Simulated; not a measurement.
# C_S (−1) in a 54-atom cell of ZnS (F-43m)

How does the lattice of ZnS (F-43m) respond to C_S at charge −1, and which states lie at the filling edge? The model is a cell of 54 host atoms with 1 S taken out and 1 C put in.

Main program and level: unnamed code; plane-wave PAW DFT, r2SCAN; relaxation and single points of a defect supercell at fixed charge in a uniform background.

**1. Starting point**

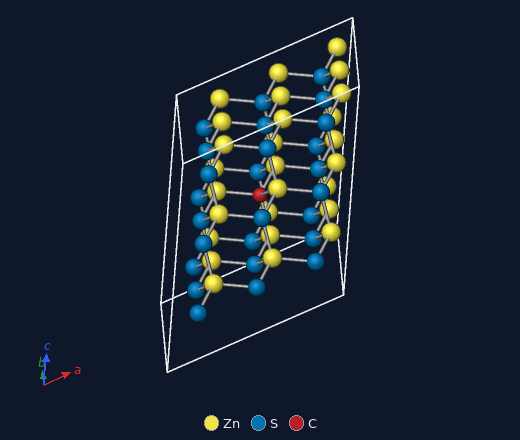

The starting structure, seen slightly off an axis (zinc yellow, sulfur blue, carbon red).

The cell holds 54 atoms: 27 Zn, 26 S and 1 C. Cell: a = 11.435 Å, b = 11.435 Å, c = 11.435 Å, α = 60.0°, β = 60.0°, γ = 60.0°. It derives from ZnS (space group F-43m). Nearest the centre at fractional (0.250, 0.583, 0.583): C10 at 0.00 Å, Zn35 at 2.33 Å, Zn17 at 2.33 Å, Zn29 at 2.33 Å, Zn33 at 2.33 Å, S16 at 3.81 Å, S12 at 3.81 Å, S52 at 3.81 Å. The cell carries charge −1.

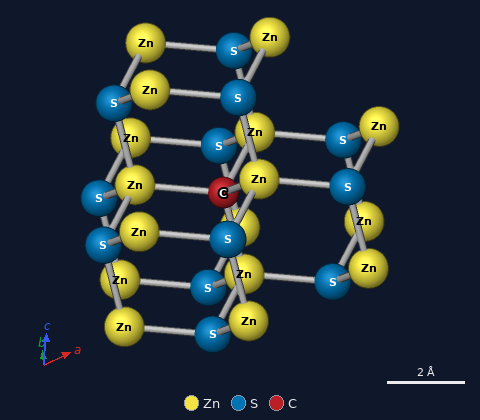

The atoms within 5 Å of the centre.

Known beforehand: the electronic dielectric constant, 6.09, and the static one, 9.21, computed on the host (DFPT, PBEsol, on the r2SCAN cell), and a cell off the functional's own equilibrium shifts the ionic part.

The cell's shortest repeat is 11.4 Å.

The total moment is held at 1 μB.

**2. Geometry, r2SCAN**

Random displacements of about 0.05 Å break the site symmetry at the start, so that the relaxation can reach a distorted minimum if there is one. Forces are taken at one point at (¼, ¼, ¼). The cell holds 1 electron more than the neutral one, with a uniform background that keeps it neutral on the whole. The electron count is odd, so at least one spin is unpaired; this run locks the moment at 1 μB.

The input, qm1_M1.relax/input.yaml:

```yaml
crystal:
  lattice:
    - [0.0, 8.08548368, 8.08548368]
    - [8.08548368, 0.0, 8.08548368]
    - [8.08548368, 8.08548368, 0.0]
  atoms:
    - { symbol: Zn, position: [0.0, 0.0, 0.0] }
    - { symbol: S, position: [0.25, 0.25, 0.25] }
    - { symbol: Zn, position: [0.0, 0.0, 0.33333333] }
    - { symbol: S, position: [0.25, 0.25, 0.58333333] }
    - { symbol: Zn, position: [0.0, 0.0, 0.66666667] }
    - { symbol: S, position: [0.25, 0.25, 0.91666667] }
    - { symbol: Zn, position: [0.0, 0.33333333, 0.0] }
    - { symbol: S, position: [0.25, 0.58333333, 0.25] }
    - { symbol: Zn, position: [0.0, 0.33333333, 0.33333333] }
    - { symbol: C, position: [0.25, 0.58333333, 0.58333333] }
    - { symbol: Zn, position: [0.0, 0.33333333, 0.66666667] }
    - { symbol: S, position: [0.25, 0.58333333, 0.91666667] }
    - { symbol: Zn, position: [0.0, 0.66666667, 0.0] }
    - { symbol: S, position: [0.25, 0.91666667, 0.25] }
    - { symbol: Zn, position: [0.0, 0.66666667, 0.33333333] }
    - { symbol: S, position: [0.25, 0.91666667, 0.58333333] }
    - { symbol: Zn, position: [0.0, 0.66666667, 0.66666667] }
    - { symbol: S, position: [0.25, 0.91666667, 0.91666667] }
    - { symbol: Zn, position: [0.33333333, 0.0, 0.0] }
    - { symbol: S, position: [0.58333333, 0.25, 0.25] }
    - { symbol: Zn, position: [0.33333333, 0.0, 0.33333333] }
    - { symbol: S, position: [0.58333333, 0.25, 0.58333333] }
    - { symbol: Zn, position: [0.33333333, 0.0, 0.66666667] }
    - { symbol: S, position: [0.58333333, 0.25, 0.91666667] }
    - { symbol: Zn, position: [0.33333333, 0.33333333, 0.0] }
    - { symbol: S, position: [0.58333333, 0.58333333, 0.25] }
    - { symbol: Zn, position: [0.33333333, 0.33333333, 0.33333333] }
    - { symbol: S, position: [0.58333333, 0.58333333, 0.58333333] }
    - { symbol: Zn, position: [0.33333333, 0.33333333, 0.66666667] }
    - { symbol: S, position: [0.58333333, 0.58333333, 0.91666667] }
    - { symbol: Zn, position: [0.33333333, 0.66666667, 0.0] }
    - { symbol: S, position: [0.58333333, 0.91666667, 0.25] }
    - { symbol: Zn, position: [0.33333333, 0.66666667, 0.33333333] }
    - { symbol: S, position: [0.58333333, 0.91666667, 0.58333333] }
    - { symbol: Zn, position: [0.33333333, 0.66666667, 0.66666667] }
    - { symbol: S, position: [0.58333333, 0.91666667, 0.91666667] }
    - { symbol: Zn, position: [0.66666667, 0.0, 0.0] }
    - { symbol: S, position: [0.91666667, 0.25, 0.25] }
    - { symbol: Zn, position: [0.66666667, 0.0, 0.33333333] }
    - { symbol: S, position: [0.91666667, 0.25, 0.58333333] }
    - { symbol: Zn, position: [0.66666667, 0.0, 0.66666667] }
    - { symbol: S, position: [0.91666667, 0.25, 0.91666667] }
    - { symbol: Zn, position: [0.66666667, 0.33333333, 0.0] }
    - { symbol: S, position: [0.91666667, 0.58333333, 0.25] }
    - { symbol: Zn, position: [0.66666667, 0.33333333, 0.33333333] }
    - { symbol: S, position: [0.91666667, 0.58333333, 0.58333333] }
    - { symbol: Zn, position: [0.66666667, 0.33333333, 0.66666667] }
    - { symbol: S, position: [0.91666667, 0.58333333, 0.91666667] }
    - { symbol: Zn, position: [0.66666667, 0.66666667, 0.0] }
    - { symbol: S, position: [0.91666667, 0.91666667, 0.25] }
    - { symbol: Zn, position: [0.66666667, 0.66666667, 0.33333333] }
    - { symbol: S, position: [0.91666667, 0.91666667, 0.58333333] }
    - { symbol: Zn, position: [0.66666667, 0.66666667, 0.66666667] }
    - { symbol: S, position: [0.91666667, 0.91666667, 0.91666667] }
  host:
    repeats: [3, 3, 3]
    atoms:
      - { symbol: Zn, position: [0.0, 0.0, 0.0] }
      - { symbol: S, position: [0.75, 0.75, 0.75] }
total_charge: -1
basis:
  ecutwfc: 500
  xc_grid: 2
hamiltonian:
  xc: r2scan
  pseudopotentials: { kind: paw, paw: { folder: soft_1 } }
kpoints:
  mp_grid: { grid: [1, 1, 1], shift: [0.25, 0.25, 0.25] }
magnetization:
  spin_polarized: true
  initial_magnetization: 1
  spin_locking: { lock_magnetization: hard }
scf:
  occupations: { method: fixed }
  max_iter: 60
output:
  forces: true
  charged_corrections:
    epsilon: 6.09
    static_epsilon: 9.21
    defect_position: [0.25, 0.583333, 0.583333]
relax:
  f_tol: 0.02
  max_steps: 80
  random_displacement: { amplitude: 0.05, seed: 2849 }
checkpoint:
  write: "../qm1_M1.relax.run"
  compress: false
  write_wavefunctions: true
  write_every: 100000
```

Started as:

```bash
> dft run input.yaml --threads 4 --pin off --max-ram 15073MiB --backend cpu --events-out ev --progress --plain --runs-dir out
```

Numbers of over 12 decimals in the logs are rounded to 6 here.

What it wrote:

```text
[... repeated set-up lines and file paths are left out, and long positions are rounded to six places ...]
Warning: This run holds its total moment fixed (magnetization.spin_locking.lock_magnetization: hard) and mixes its density by anderson or broyden (scf.mixing.algorithm, typed or taken by auto). [...]
Engine: dft, aarch64-unknown-linux-gnu
Pseudopotentials: kind: paw
Pseudopotential: Zn, paw, valence charge 12, recommended cutoff 500 eV (meta_gga), soft_1/Zn.paw
Pseudopotential: S, paw, valence charge 6, recommended cutoff 500 eV (meta_gga), soft_1/S.paw
Pseudopotential: C, paw, valence charge 4, recommended cutoff 500 eV (meta_gga), soft_1/C.paw
Functional definition: r2SCAN
  parameter k0 = 0.174
  parameter k1 = 0.065
  parameter a1 = 4.9479
  exchange = r2scan_x(k0 = k0, k1 = k1, a1 = a1)
  correlation = r2scan_c
Crystal: 54 atoms, lattice volume = 1057.178 Å³
Basis set: ecut = 500 eV, 26813 PW (Γ), exchange–correlation on 180×180×180 points (8 copies of the dense FFT grid, shifted against one another)
Bands: 297, of which v1, the nominal top of the filled ones, is band 243 counted from 1 (242 counted from 0)
Symmetry: 1 space group operations
k-points: 1
Non-local potential: Zn, projectors of the file, l = 0: 2, l = 1: 2, l = 2: 3, l = 3: 1
Non-local potential: S, projectors of the file, l = 0: 2, l = 1: 2, l = 2: 1
Non-local potential: C, projectors of the file, l = 0: 2, l = 1: 2, l = 2: 1
PAW form: soft (Blöchl's): semilocal exchange-correlation on the pseudo side does not see the compensation charge
PAW frozen core: Zn, regenerated for the run's functional (the file was generated under x = pbe(κ = 0.804, μ = 0.219515), c = pbe(β = 0.066725))
PAW frozen core: S, regenerated for the run's functional (the file was generated under x = pbe(κ = 0.804, μ = 0.219515), c = pbe(β = 0.066725))
PAW frozen core: C, regenerated for the run's functional (the file was generated under x = pbe(κ = 0.804, μ = 0.219515), c = pbe(β = 0.066725))
PAW one-centre angular grid: Zn, 590 points (default); XC on 160 Gauss nodes
PAW one-centre angular grid: S, 302 points (default); XC on 160 Gauss nodes
PAW one-centre angular grid: C, 302 points (default); XC on 219 of its mesh's 2255 points in the sphere
Initial density: superposition of atomic densities (chi_scale 0.1, normalization cell, long waves kept (reshape's long-wave potential 0.06 eV rms))
Starting moments: Σ|m| = 1 μB on 54 of 54 sites
Initial wavefunctions: pseudopotential atomic-orbital guess
Functional: x = r2scan, c = r2scan; τ floored in thin density (d = 2e-4 eV/Å³)
SCF iter   1: F=—  HF=-113633.373751 eV  |F-HF|=—  |Δ(HF+E_count)|=         —  Δρ=2.42e-2 (↑2.41e-2 ↓2.42e-2)  dr2=2.47e1  dr2_τ=2.04e-1  dr2_m=6.60e-2  M=1.000 μB ∫|m|=1.037 μB  β_m=1.20  ethr=3.10e-3  ⟨swp⟩=5.0  Hψ=2186  notcnv=0  defer=90
preconditioner: auto → Resta (q_TF=auto, 2.396 Å⁻¹)  ε∞=5.7  [insulator: Δε(μ)=0.024 eV  Ē_g=11.649 eV  n_scr=258 (ndim 8)  ℏωp=25.2 eV  f_vac=0.000  ε∞_Penn≈5.7]
spin=Collinear: Resta preconditioning applied to the charge; magnetization (m = ρ↑ − ρ↓) channel mixes plain (no charge-response kernel on spin).
SCF iter   2: F=—  HF=-113631.901681 eV  |F-HF|=—  |Δ(HF+E_count)|=    1.47e0  Δρ=1.49e-2 (↑1.47e-2 ↓1.49e-2)  dr2=7.56e0  dr2_τ=4.06e-2  dr2_m=4.40e-2  M=1.000 μB ∫|m|=1.195 μB  β_m=1.20  ethr=3.10e-3  ⟨swp⟩=2.5  Hψ=1093  notcnv=0  defer=101  κ⁻¹=1.0e0(r=1)
SCF iter   3: F=—  HF=-113631.775847 eV  |F-HF|=—  |Δ(HF+E_count)|=   1.26e-1  Δρ=8.08e-3 (↑8.08e-3 ↓7.85e-3)  dr2=2.32e0  dr2_τ=1.08e-2  dr2_m=1.74e-2  M=1.000 μB ∫|m|=1.234 μB  β_m=1.20  ethr=1.56e-3  ⟨swp⟩=2.5  Hψ=1093  notcnv=0  defer=101  κ⁻¹=7.6e-2(r=2)
SCF iter   4: F=—  HF=-113631.770043 eV  |F-HF|=—  |Δ(HF+E_count)|=   5.80e-3  Δρ=3.10e-3 (↑3.08e-3 ↓3.10e-3)  dr2=3.83e-1  dr2_τ=1.27e-3  dr2_m=2.74e-3  M=1.000 μB ∫|m|=1.189 μB  β_m=1.20  ethr=4.78e-4  ⟨swp⟩=2.5  Hψ=936  notcnv=0  defer=105  κ⁻¹=2.6e-2(r=3)
SCF iter   5: F=—  HF=-113631.808876 eV  |F-HF|=—  |Δ(HF+E_count)|=   3.88e-2  Δρ=1.55e-3 (↑1.55e-3 ↓1.54e-3)  dr2=7.90e-2  dr2_τ=4.78e-4  dr2_m=1.68e-3  M=1.000 μB ∫|m|=1.168 μB  β_m=1.20  ethr=7.91e-5  ⟨swp⟩=2.5  Hψ=1086  notcnv=0  defer=105  κ⁻¹=2.5e-3(r=4)
SCF iter   6: F=—  HF=-113631.825093 eV  |F-HF|=—  |Δ(HF+E_count)|=   1.62e-2  Δρ=9.00e-4 (↑8.29e-4 ↓9.00e-4)  dr2=2.59e-2  dr2_τ=8.19e-5  dr2_m=6.28e-4  M=1.000 μB ∫|m|=1.169 μB  β_m=1.20  ethr=1.63e-5  ⟨swp⟩=2.5  Hψ=936  notcnv=0  defer=105  κ⁻¹=1.2e-3(r=5)
SCF iter   7: F=—  HF=-113631.828061 eV  |F-HF|=—  |Δ(HF+E_count)|=   2.97e-3  Δρ=5.38e-4 (↑4.55e-4 ↓5.38e-4)  dr2=9.64e-3  dr2_τ=4.41e-5  dr2_m=3.62e-4  M=1.000 μB ∫|m|=1.172 μB  β_m=1.20  ethr=5.35e-6  ⟨swp⟩=2.5  Hψ=936  notcnv=0  defer=105  κ⁻¹=2.6e-4(r=6)
SCF iter   8: F=—  HF=-113631.830817 eV  |F-HF|=—  |Δ(HF+E_count)|=   2.76e-3  Δρ=2.39e-4 (↑2.05e-4 ↓2.39e-4)  dr2=2.09e-3  dr2_τ=8.04e-6  dr2_m=3.31e-5  M=1.000 μB ∫|m|=1.171 μB  β_m=1.20  ethr=1.99e-6  ⟨swp⟩=3.0  Hψ=1034  notcnv=0  defer=105  κ⁻¹=8.0e-5(r=7)
SCF iter   9: F=—  HF=-113631.831272 eV  |F-HF|=—  |Δ(HF+E_count)|=   4.55e-4  Δρ=2.04e-4 (↑1.56e-4 ↓2.04e-4)  dr2=1.44e-3  dr2_τ=2.93e-6  dr2_m=1.36e-5  M=1.000 μB ∫|m|=1.171 μB  β_m=1.20  ethr=4.30e-7  ⟨swp⟩=2.0  Hψ=1004  notcnv=0  defer=105  κ⁻¹=1.0e-5(r=8)
SCF iter  10: F=—  HF=-113631.831787 eV  |F-HF|=—  |Δ(HF+E_count)|=   5.15e-4  Δρ=1.67e-4 (↑1.03e-4 ↓1.67e-4)  dr2=9.25e-4  dr2_τ=1.06e-6  dr2_m=1.60e-5  M=1.000 μB ∫|m|=1.173 μB  β_m=1.20  ethr=2.97e-7  ⟨swp⟩=3.0  Hψ=936  notcnv=0  defer=105  κ⁻¹=7.8e-6(r=8)
SCF iter  11: F=—  HF=-113631.831946 eV  |F-HF|=—  |Δ(HF+E_count)|=   1.59e-4  Δρ=1.60e-4 (↑9.34e-5 ↓1.60e-4)  dr2=8.31e-4  dr2_τ=6.00e-7  dr2_m=1.29e-5  M=1.000 μB ∫|m|=1.174 μB  β_m=1.20  ethr=1.91e-7  ⟨swp⟩=3.0  Hψ=936  notcnv=0  defer=105  κ⁻¹=5.1e-6(r=8)
SCF iter  12: F=—  HF=-113631.832117 eV  |F-HF|=—  |Δ(HF+E_count)|=   1.71e-4  Δρ=1.56e-4 (↑8.84e-5 ↓1.56e-4)  dr2=7.88e-4  dr2_τ=4.67e-7  dr2_m=1.25e-5  M=1.000 μB ∫|m|=1.175 μB  β_m=1.20  ethr=1.71e-7  ⟨swp⟩=3.0  Hψ=1150  notcnv=0  defer=105  κ⁻¹=1.3e-5(r=8)
SCF iter  13: F=—  HF=-113631.832210 eV  |F-HF|=—  |Δ(HF+E_count)|=   9.34e-5  Δρ=1.56e-4 (↑8.77e-5 ↓1.56e-4)  dr2=7.86e-4  dr2_τ=4.26e-7  dr2_m=1.22e-5  M=1.000 μB ∫|m|=1.176 μB  β_m=1.20  ethr=1.62e-7  ⟨swp⟩=2.5  Hψ=933  notcnv=0  defer=105  κ⁻¹=1.6e-5(r=8)
SCF iter  14: F=—  HF=-113631.832304 eV  |F-HF|=—  |Δ(HF+E_count)|=   9.34e-5  Δρ=1.55e-4 (↑8.71e-5 ↓1.55e-4)  dr2=7.85e-4  dr2_τ=4.18e-7  dr2_m=1.22e-5  M=1.000 μB ∫|m|=1.176 μB  β_m=1.20  ethr=1.62e-7  ⟨swp⟩=2.5  Hψ=933  notcnv=0  defer=105  κ⁻¹=1.8e-5(r=8)
[...]
SCF iter   5: F=—  HF=-113634.214119 eV  |F-HF|=—  |Δ(HF+E_count)|=   2.40e-5  Δρ=3.31e-5 (↑3.30e-5 ↓3.31e-5)  dr2=4.07e-5  dr2_τ=1.42e-7  dr2_m=2.88e-6  M=1.000 μB ∫|m|=1.152 μB  β_m=1.20  ethr=9.97e-8  ⟨swp⟩=2.0  Hψ=927  notcnv=0  defer=101  κ⁻¹=2.0e-3(r=4)
SCF iter   6: F=—  HF=-113634.214759 eV  |F-HF|=—  |Δ(HF+E_count)|=   6.40e-4  Δρ=2.24e-5 (↑2.00e-5 ↓2.24e-5)  dr2=1.62e-5  dr2_τ=4.73e-8  dr2_m=3.00e-7  M=1.000 μB ∫|m|=1.152 μB  β_m=1.20  ethr=8.38e-9  ⟨swp⟩=2.5  Hψ=927  notcnv=0  defer=101  κ⁻¹=6.3e-4(r=5)
SCF iter   7: F=—  HF=-113634.214764 eV  |F-HF|=—  |Δ(HF+E_count)|=   4.25e-6  Δρ=1.39e-5 (↑1.28e-5 ↓1.39e-5)  dr2=6.93e-6  dr2_τ=1.95e-8  dr2_m=4.25e-8  M=1.000 μB ∫|m|=1.152 μB  β_m=1.20  ethr=3.33e-9  ⟨swp⟩=2.5  Hψ=1142  notcnv=0  defer=101  κ⁻¹=1.8e-4(r=6)
SCF iter   8: F=—  HF=-113634.214766 eV  |F-HF|=—  |Δ(HF+E_count)|=   1.95e-6  Δρ=6.07e-6 (↑6.07e-6 ↓4.61e-6)  dr2=1.40e-6  dr2_τ=4.91e-9  dr2_m=2.10e-8  M=1.000 μB ∫|m|=1.152 μB  β_m=1.20  ethr=1.43e-9  ⟨swp⟩=2.5  Hψ=930  notcnv=0  defer=101  κ⁻¹=4.5e-5(r=7)
SCF iter   9: F=—  HF=-113634.214766 eV  |F-HF|=—  |Δ(HF+E_count)|=   2.91e-7  Δρ=2.38e-6 (↑2.38e-6 ↓2.12e-6)  dr2=2.22e-7  dr2_τ=9.09e-10  dr2_m=4.62e-9  M=1.000 μB ∫|m|=1.152 μB  β_m=1.20  ethr=2.90e-10  ⟨swp⟩=2.0  Hψ=926  notcnv=0  defer=101  κ⁻¹=9.7e-6(r=8)
SCF iter  10: F=-113634.214766 eV  HF=-113634.214766 eV  |F-HF|=3.39e-8  |Δ(HF+E_count)|=   7.94e-8  Δρ=1.44e-6 (↑1.44e-6 ↓1.42e-6)  dr2=6.09e-8  dr2_τ=2.34e-10  dr2_m=4.34e-10  M=1.000 μB ∫|m|=1.152 μB  ethr=2.06e-11  ⟨swp⟩=4.5  Hψ=2006  notcnv=0
SCF 10 converged in 10 iterations: F = -113634.214766 eV  dr2 = 6.09e-8
relax step  10: F+E_penalty+E_count = -113634.21476599 eV  Δ(F+E_penalty+E_count) = -3.688e-4 eV  max|allowed force component| = 1.377e-2 eV/Å  Δτ_max = 0.0114 Å  (10 SCF iters, accepted)
NSCF: frozen V_eff on 1 k-points
the band table was solved once a step of the walk had ended and its energy, with any forces and stress, was formed, with the checks that follow a solve (2576 applications of the Hamiltonian). They found nothing against the state; [...]
iter 1 solved again at ethr=1.26e-11 eV; its pass at ethr=3.10e-3 eV (dr2=6.09e-8 eV) is discarded
SCF iter   1: F=—  HF=-113634.214766 eV  |F-HF|=—  |Δ(HF+E_count)|=         —  Δρ=1.44e-6 (↑1.44e-6 ↓1.42e-6)  dr2=6.09e-8  dr2_τ=2.34e-10  dr2_m=4.35e-10  M=1.000 μB ∫|m|=1.152 μB  β_m=1.20  ethr=1.26e-11  ⟨swp⟩=1.0  Hψ=1652  notcnv=0
SCF iter   2: F=-113634.214766 eV  HF=-113634.214766 eV  |F-HF|=1.98e-8  |Δ(HF+E_count)|=   2.00e-8  Δρ=1.11e-6 (↑1.11e-6 ↓1.10e-6)  dr2=3.91e-8  dr2_τ=1.23e-10  dr2_m=2.00e-11  M=1.000 μB ∫|m|=1.152 μB  ethr=1.26e-11  ⟨swp⟩=3.0  Hψ=1520  notcnv=0
SCF 11 converged in 2 iterations: F = -113634.214766 eV  dr2 = 3.91e-8
NSCF: frozen V_eff on 1 k-points
the band table was solved once a step of the walk had ended and its energy, with any forces and stress, was formed, with the checks that follow a solve (1803 applications of the Hamiltonian). They found nothing against the state; [...]
SCF converged after 2 iterations
Stability not checked: this state was not tested for a lower state beside it, because the mixer in use, unlike msr1, does not test its closes by its own steps (another_mixer; see scf.mixing.algorithm and scf.lower_state_search)
Magnetization: 1.0000 μB (243.0000 up, 242.0000 down)
Absolute magnetization: 1.1605 μB (∫|ρ↑−ρ↓|, with the PAW one-centre terms)
Spin contamination: 0.0070 ħ² per cell (⟨S²⟩ above its minimum at these occupations)
Per-site moments (μB) at R_I (Å): [(-2.4906412011311585e-5, 0.960397), (0.00208044, 0.962188), (-6.541495529382749e-5, 0.961927), [... 51 left out ...]
Free energy (F): -113634.214766 eV
Harris-Foulkes:  -113634.214766 eV  (|F-HF|=1.98e-8)
Internal energy: -113634.214766 eV  (E = F + TS)
E sigma→0 (E₀):  -113634.214766 eV
Fermi energy:    5.852856 (↑ 5.751177, ↓ 5.852856) eV
--- Per-component energies (eV) ---
  E_band       = -65.342341
  E_kinetic    = 6788.161813
  E_local      = -61465.871159  (includes V_loc(G=0)·N_el)
  E_nonlocal   = 23234.381618
  E_hartree    = 23510.957379
  E_xc         = -4123.400577
  E_vxc        = -3773.141216  (∫ρ·V_xc dr)
  E_paw        = -67886.935847  (= ΣΔE_a)
  E_vpaw       = -12054.132805  (= ΣTr[D̂ρ^β])
  E_aug_tail   = 0.001889  (compensation charges beyond the density's cutoff)
  E_vtau       = 183.340513  (kinetic-family band-sum trace: ∫τ·v_τ [+ j·A + Jᵃ·Aᵃ] dr)
  E_ewald      = -33683.700519
  E_core_change = -7.809364  (= ΣΔE_core)
  E_smearing   = -0.000000  (= −TS)
  E_closure    = 0.000000  (closes the sum)
  E_deformation_potential = -11.812293  (in the stress; not in F)
  Σ components = -113634.214766   (vs F -113634.214766, Δ=0.00e0)
--- Forces (eV/Å), atoms counted from 1 ---
  atom   1  Zn    -0.00079057     0.00139240    -0.00079245
  atom   2  S      0.00969506     0.00720015     0.00130320
  [... 7 atoms left out ...]
  atom  10  C      0.00089322    -0.01376209     0.01123791
  [... 1 atom left out ...]
  atom  12  S      0.00170729     0.00723063     0.00085423
  [... 3 atoms left out ...]
  atom  16  S      0.00121596    -0.00829936     0.00293837
  atom  17  Zn     0.00052012    -0.00587554     0.00014636
  [... 10 atoms left out ...]
  atom  28  S      0.00242820     0.00162170    -0.00305757
  atom  29  Zn    -0.00299800     0.00911647    -0.00634664
  [... 3 atoms left out ...]
  atom  33  Zn    -0.00176404    -0.00533728    -0.00872533
  [... 1 atom left out ...]
  atom  35  Zn     0.00586456     0.01122265    -0.00662506
  [... 12 atoms left out ...]
  atom  48  S      0.00299899     0.00797548    -0.01031427
  [... 3 atoms left out ...]
  atom  52  S     -0.00593651    -0.00253954     0.00654377
  [... 2 atoms left out ...]
  max |Σ_I F_I| component: 7.47e-4 eV/Å
--- Charged-cell corrections in eV (Makov–Payne, q = -1.000 e, ε = 9.210) ---
  F (periodic)     = -113634.214766  (uncorrected; the corrections below are reported, never added to it)
  E_corr1          = +0.221642  (monopole, q²α_M/2εL)
  F Makov-Payne    = -113633.993124  (F + E_corr1; no measured alignment; for a localised charge, not one spread in a band: unchecked)
  no potential alignment in this run, which stands beside a crystal: run the host's input off dft write-host-input, and read the two finished runs by dft place-levels (neither reads a slab, a wire or a sheet, whose cell leaves a vacuum)
--- Band table (eV) ---
  k-point 0 ↑: bands = ["-8.1161", "-7.7364", "-7.5553", "-7.5407", [... 289 left out ...] "12.6411", "12.8189", "12.8200", "12.8902"]
  k-point 0 ↓: bands = ["-8.1081", "-7.7290", "-7.5529", "-7.5334", [... 289 left out ...] "12.6693", "12.8236", "12.8403", "12.9041"]
--- Relaxed structure (10 steps of the walk, 8 accepted, 0 SCFs on fresh bases) ---
  F+E_penalty+E_count = -113634.21476599 eV   max|allowed force component| = 1.377e-2 eV/Å
  atoms:
    - { symbol: Zn, position: [-0.000315, -0.000582, 0.000875] }
    - { symbol: S, position: [0.250731, 0.251155, 0.246015] }
    [... 7 atoms left out ...]
    - { symbol: C, position: [0.249588, 0.588057, 0.583085] }
    [... 1 atom left out ...]
    - { symbol: S, position: [0.251169, 0.587568, 0.910294] }
    [... 3 atoms left out ...]
    - { symbol: S, position: [0.249236, 0.919726, 0.582519] }
    - { symbol: Zn, position: [0.036691, 0.643318, 0.670242] }
    [... 10 atoms left out ...]
    - { symbol: S, position: [0.577259, 0.587522, 0.584398] }
    - { symbol: Zn, position: [0.312053, 0.371217, 0.644900] }
    [... 3 atoms left out ...]
    - { symbol: Zn, position: [0.337080, 0.643382, 0.370020] }
    [... 1 atom left out ...]
    - { symbol: Zn, position: [0.315518, 0.668402, 0.648206] }
    [... 12 atoms left out ...]
    - { symbol: S, position: [0.916473, 0.581961, 0.920541] }
    [... 3 atoms left out ...]
    - { symbol: S, position: [0.920040, 0.908278, 0.587608] }
    [... 2 atoms left out ...]
```

It took 17 min on 4 threads of Arm Neoverse V1, shared host; peak memory 4.9 GiB; 68 min of CPU time.

[end of part 1 of 2]

[Logs are printed without paths, hosts, clocks, repeated set-up lines and the standing remarks that a program may print on its own settings, such as how far it seeks lower states.]

[Hosts, paths, dates, database ids (printed as entryN), source tags and the programs' standing remarks are cut or masked in the printed files.]

[A defect's name tells the site on which it was built; relaxed atoms can leave that site.]

[For some hosts the program warned that the k-mesh of the response run may be too coarse for force constants and the static dielectric constant; such warnings are not shown here.]
